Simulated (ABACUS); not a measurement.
# Run report: Li, band-structure run (part 1 of 2)

- system: Li (Im-3m, 1 atom in the cell)
- method: Kohn-Sham DFT of a periodic cell, SOGGA, SSSP 1.3 efficiency PBE, no spin polarisation (ABACUS 3.10.1)

The structure derives from an entry of the Crystallography Open Database.

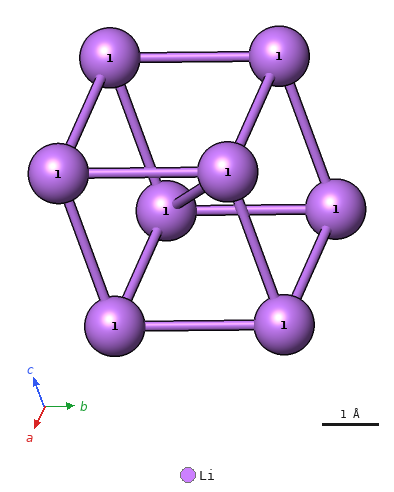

Figure 1. The structure as given in the input (ball-and-stick view of the cell of the calculation, seen at an oblique angle; atoms are numbered from 1 in the order of the input).

**The input**
```
INPUT_PARAMETERS
suffix              Li
calculation         scf
basis_type          pw
pseudo_dir          ./
symmetry            1
dft_functional      GGA_X_SOGGA+GGA_C_PBE
ecutwfc             55
pseudo_rcut         10
nspin               1
nbands              12
ks_solver           dav
smearing_method     fd
smearing_sigma      0.00367493
scf_thr             1e-08
scf_nmax            100
mixing_type         broyden
mixing_beta         0.7
cal_force           1
cal_stress          1
ecutrho             440
out_chg             1
kpar                4
```

**File STRU**
```
ATOMIC_SPECIES
Li 6.9400 li_pbe_v1.4.uspp.F.UPF

LATTICE_CONSTANT
5.7431478281

LATTICE_VECTORS
-0.5773502692 0.5773502692 0.5773502692
0.5773502692 -0.5773502692 0.5773502692
0.5773502692 0.5773502692 -0.5773502692

ATOMIC_POSITIONS
Cartesian

Li
0.0
1
0.0000000000 0.0000000000 0.0000000000 1 1 1
```

**File KPT**
```
K_POINTS
0
Gamma
9 9 9 0 0 0
```

Run as:
```bash
OMP_NUM_THREADS=1 mpirun -np 4 abacus > log
```

**The program's output**
```
ABACUS v3.10.1

               Atomic-orbital Based Ab-initio Computation at UStc

 ------------------------------------------------------------------------------------

 READING GENERAL INFORMATION
                           global_out_dir = OUT.Li/
                           global_in_card = INPUT
                               pseudo_dir = ./
                              orbital_dir =
                                    DSIZE = 4
                                    GSIZE = 1

 READING UNITCELL INFORMATION
                                    ntype = 1
                  lattice constant (Bohr) = 5.74315
              lattice constant (Angstrom) = 3.03914

 READING ATOM TYPE 1
                               atom label = Li
                      L=0, number of zeta = 1
                      L=1, number of zeta = 1
                      L=2, number of zeta = 1
             number of atom for this type = 1

                        TOTAL ATOM NUMBER = 1
CARTESIAN COORDINATES ( UNIT =       5.743147828100 Bohr ).
    atom                   x                   y                   z     mag                  vx                  vy                  vz
tauc_Li1            0.0000000000        0.0000000000        0.0000000000  0.0000        0.0000000000        0.0000000000        0.0000000000

                          Volume (Bohr^3) = 145.824
                             Volume (A^3) = 21.6088

 Lattice vectors: (Cartesian coordinate: in unit of a_0)
             -0.57735            +0.57735            +0.57735
             +0.57735            -0.57735            +0.57735
             +0.57735            +0.57735            -0.57735
 Reciprocal vectors: (Cartesian coordinate: in unit of 2 pi/a_0)
                   +0           +0.866025           +0.866025
            +0.866025                  +0           +0.866025
            +0.866025           +0.866025                  +0
 The esolver type has been set to : ksdft_pw

                PAO radial cut off (Bohr) = 10

 Read in pseudopotential file is li_pbe_v1.4.uspp.F.UPF
                     pseudopotential type = US
          exchange-correlation functional = PBE
                 nonlocal core correction = 0
                        valence electrons = 3
                                     lmax = 1
                           number of zeta = 3
                     number of projectors = 5
                           L of projector = 0
                           L of projector = 0
                           L of projector = 0
                           L of projector = 1
                           L of projector = 1
 XC functional updated to : GGA_X_SOGGA+GGA_C_PBE
          exchange-correlation functional = GGA_X_SOGGA+GGA_C_PBE
     initial pseudo atomic orbital number = 5

 SETUP THE ELECTRONS NUMBER
            electron number of element Li = 3
      total electron number of element Li = 3
            AUTOSET number of electrons:  = 3
                           occupied bands = 2
                                   NBANDS = 12
                                   NLOCAL = 9

%%%%%%%%%%%%%%%%%%%%%%%%%%%%%%%%%%%%%%%%%%%%%%%%%%%%%%%%%%%%%%%%%%%%%%%%%%%%%%%%%%%%%%%%%%%%%%%%%%%%%%%%%%
 Warning: the number of valence electrons in pseudopotential > 1 for Li: [He] 2s1
 Pseudopotentials with additional electrons can yield (more) accurate outcomes, but may be less efficient.
 If you're confident that your chosen pseudopotential is appropriate, you can safely ignore this warning.
%%%%%%%%%%%%%%%%%%%%%%%%%%%%%%%%%%%%%%%%%%%%%%%%%%%%%%%%%%%%%%%%%%%%%%%%%%%%%%%%%%%%%%%%%%%%%%%%%%%%%%%%%%

 SETUP THE PLANE WAVE BASIS
 energy cutoff for charge/potential (unit:Ry) = 220
            fft grid for charge/potential = [ 27, 27, 27 ]
                        fft grid division = [ 1, 1, 1 ]
        big fft grid for charge/potential = [ 40, 40, 40 ]
                                     nbxx = 64000
                                     nrxx = 19683

 SETUP PLANE WAVES FOR CHARGE/POTENTIAL
                    number of plane waves = 8007
                         number of sticks = 541

 PARALLEL PW FOR CHARGE/POTENTIAL
     PROC   COLUMNS(POT)             PW
        1            541           8007
 --------------- sum -------------------
        1            541           8007
                            number of |g| = 114
                                  max |g| = 183
                                  min |g| = 0

 energy cutoff for dense charge/potential (unit:Ry) = 440
      fft grid for dense charge/potential = [ 40, 40, 40 ]
                                     nrxx = 64000

 SETUP PLANE WAVES FOR dense CHARGE/POTENTIAL
                    number of plane waves = 22831
                         number of sticks = 1097

 PARALLEL PW FOR dense CHARGE/POTENTIAL
     PROC   COLUMNS(POT)             PW
        1           1097          22831
 --------------- sum -------------------
        1           1097          22831
                            number of |g| = 227
                                  max |g| = 367.5
                                  min |g| = 0

----------- Double Check Mixing Parameters Begin ------------
mixing_type: broyden
mixing_beta: 0.7
mixing_gg0: 1
mixing_gg0_min: 0.1
mixing_ndim: 8
----------- Double Check Mixing Parameters End ------------

 LATTICE VECTORS: (CARTESIAN COORDINATE: IN UNIT OF A0)
             -0.57735            +0.57735            +0.57735
             +0.57735            -0.57735            +0.57735
             +0.57735            +0.57735            -0.57735
                       right hand lattice = 1
                                   NORM_A = 1
                                   NORM_B = 1
                                   NORM_C = 1
                           ALPHA (DEGREE) = 109.471
                           BETA  (DEGREE) = 109.471
                           GAMMA (DEGREE) = 109.471

 The lattice vectors have been changed (STRU_SIMPLE.cif)

(for optimal symmetric configuration:)
                             BRAVAIS TYPE = 2
                     BRAVAIS LATTICE NAME = 02. Cubic I (body-centered)
                                    ibrav = 2
                                    IBRAV = 2
                                  BRAVAIS = BODY CENTERED CUBIC
                       LATTICE CONSTANT A = 1.1547
Original cell was already a primitive cell.
                        ROTATION MATRICES = 48
              PURE POINT GROUP OPERATIONS = 48
                   SPACE GROUP OPERATIONS = 48
                              POINT GROUP = O_h
               POINT GROUP IN SPACE GROUP = O_h

 SETUP K-POINTS
                                    nspin = 1
                   Input type of k points = Monkhorst-Pack(Gamma)
                                   nkstot = 729
                       right hand lattice = 1
(for reciprocal lattice: )
                             BRAVAIS TYPE = 3
                     BRAVAIS LATTICE NAME = 03. Cubic F (face-centered)
                                    ibrav = 3
                       right hand lattice = 1
(for k-lattice: )
                             BRAVAIS TYPE = 3
                     BRAVAIS LATTICE NAME = 03. Cubic F (face-centered)
                                    ibrav = 3
                       right hand lattice = 1
                        ROTATION MATRICES = 48
                               nkstot_ibz = 35
K-POINTS REDUCTION ACCORDING TO SYMMETRY
     IBZ    DIRECT_X    DIRECT_Y    DIRECT_Z  WEIGHT  ibz2bz
       1  0.00000000  0.00000000  0.00000000  0.0014       0
       2 -0.11111111  0.11111111  0.00000000  0.0165       1
       3 -0.22222222  0.22222222  0.00000000  0.0165       2
       4 -0.33333333  0.33333333  0.00000000  0.0165       3
       5 -0.44444444  0.44444444  0.00000000  0.0165       4
       6 -0.22222222  0.11111111  0.11111111  0.0329      10
       7 -0.11111111 -0.22222222  0.33333333  0.0658      11
       8 -0.44444444  0.33333333  0.11111111  0.0658      12
       9  0.44444444  0.44444444  0.11111111  0.0329      13
      10 -0.22222222 -0.22222222  0.44444444  0.0329      20
      11  0.44444444  0.33333333  0.22222222  0.0658      21
      12  0.33333333  0.33333333  0.33333333  0.0110      30
      13 -0.11111111 -0.11111111  0.33333333  0.0110      91
      14 -0.11111111 -0.22222222  0.44444444  0.0329      92
      15  0.44444444  0.33333333  0.11111111  0.0329      93
      16 -0.11111111  0.11111111  0.11111111  0.0082      98
      17  0.44444444  0.22222222  0.22222222  0.0329     101
      18  0.33333333  0.33333333  0.22222222  0.0329     102
      19 -0.22222222  0.22222222  0.11111111  0.0329     106
      20 -0.33333333  0.33333333  0.11111111  0.0329     114
      21 -0.33333333  0.22222222  0.22222222  0.0329     115
      22 -0.44444444  0.44444444  0.11111111  0.0329     122
      23 -0.44444444  0.33333333  0.22222222  0.0658     123
      24  0.44444444  0.44444444  0.22222222  0.0329     131
      25  0.44444444  0.33333333  0.33333333  0.0329     132
      26  0.22222222  0.22222222  0.33333333  0.0110     182
      27 -0.22222222  0.22222222  0.22222222  0.0082     187
      28 -0.33333333  0.33333333  0.22222222  0.0329     195
      29 -0.44444444  0.44444444  0.22222222  0.0329     203
      30 -0.44444444  0.33333333  0.33333333  0.0329     204
[... 5 further k points ...]

                               nkstot now = 35
[... K-POINTS DIRECT COORDINATES: 35 rows ...]

           k-point number in this process = 9
       minimum distributed K point number = 8
[... stars of the k points ...]

[... K-POINTS CARTESIAN COORDINATES: 9 rows ...]

[... K-POINTS DIRECT COORDINATES: 9 rows ...]

 SETUP PLANE WAVES FOR WAVE FUNCTIONS
     energy cutoff for wavefunc (unit:Ry) = 55
              fft grid for wave functions = [ 27, 27, 27 ]
                    number of plane waves = 1505
                         number of sticks = 173

 PARALLEL PW FOR WAVE FUNCTIONS
     PROC   COLUMNS(POT)             PW
        1            173           1505
 --------------- sum -------------------
        1            173           1505

 SETUP NONLOCAL PSEUDOPOTENTIALS IN PLANE WAVE BASIS
 Li non-local projectors:
 projector 1 L=0
 projector 2 L=0
 projector 3 L=0
 projector 4 L=1
 projector 5 L=1
      TOTAL NUMBER OF NONLOCAL PROJECTORS = 9

 Init Non-Local PseudoPotential table :
 Init Non-Local-Pseudopotential done.

                                     npwx = 1012

 Make real space PAO into reciprocal space.
       max mesh points in Pseudopotential = 625
     dq(describe PAO in reciprocal space) = 0.01
                                    max q = 894

 number of pseudo atomic orbitals for Li is 3
WARNING: norm of atomic wavefunction # 2 of atomic type Li is 0.999325, renormalized
WARNING: norm of atomic wavefunction # 3 of atomic type Li is 0.995522, renormalized

 -------------------------------------------
 SELF-CONSISTENT
 -------------------------------------------
                                 init_chg = atomic

 PW ALGORITHM --------------- ION=   1  ELEC=   1--------------------------------

 Density error is 0.171666341153
                          Error Threshold = 0.01
```
